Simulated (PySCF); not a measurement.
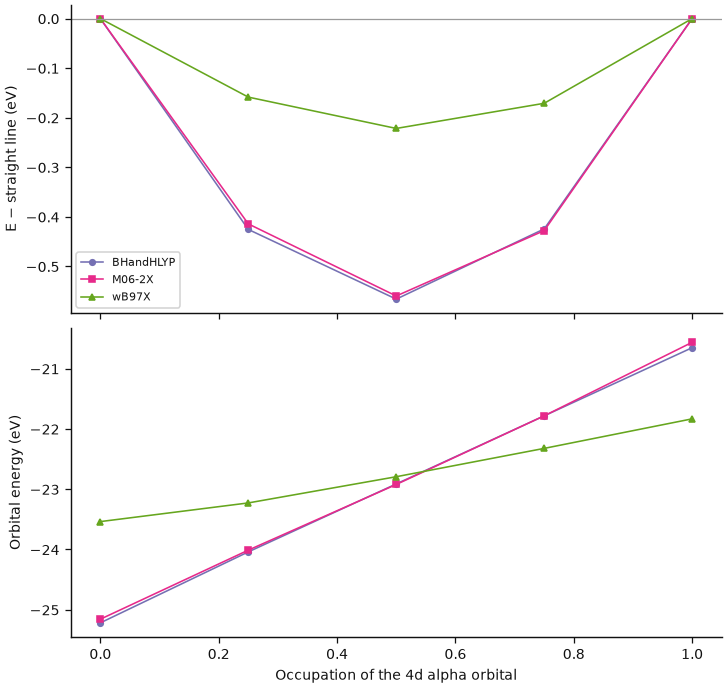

One 4d alpha orbital of Nb²⁺ ([Kr] 4d³) is emptied in steps. The plot gives the energy less the straight line between the integer ends; the lower panel gives the orbital energy. PySCF, jorge-DZP-DKH, spin-free X2C-1e, unrestricted single determinants, no spin-orbit coupling.

Describe the curvature of each method.

BHandHLYP: convex (delocalisation error), largest departure −0.57 eV, removal energy 22.91 eV, orbital energy from −20.7 eV when full to −25.2 eV when empty; M06-2X: convex (delocalisation error), largest departure −0.56 eV, removal energy 22.89 eV, orbital energy from −20.6 eV when full to −25.2 eV when empty; wB97X: convex (delocalisation error), largest departure −0.22 eV, removal energy 22.76 eV, orbital energy from −21.8 eV when full to −23.5 eV when empty. The NIST semi-empirical removal energy is 25.04 eV. The exact energy is a straight line between whole electron numbers.

Run times: 3 timed runs behind this needed 5.1 to 11 s of wall time each, on one thread of Arm Neoverse V1. The hosts were shared, so the times are rough.
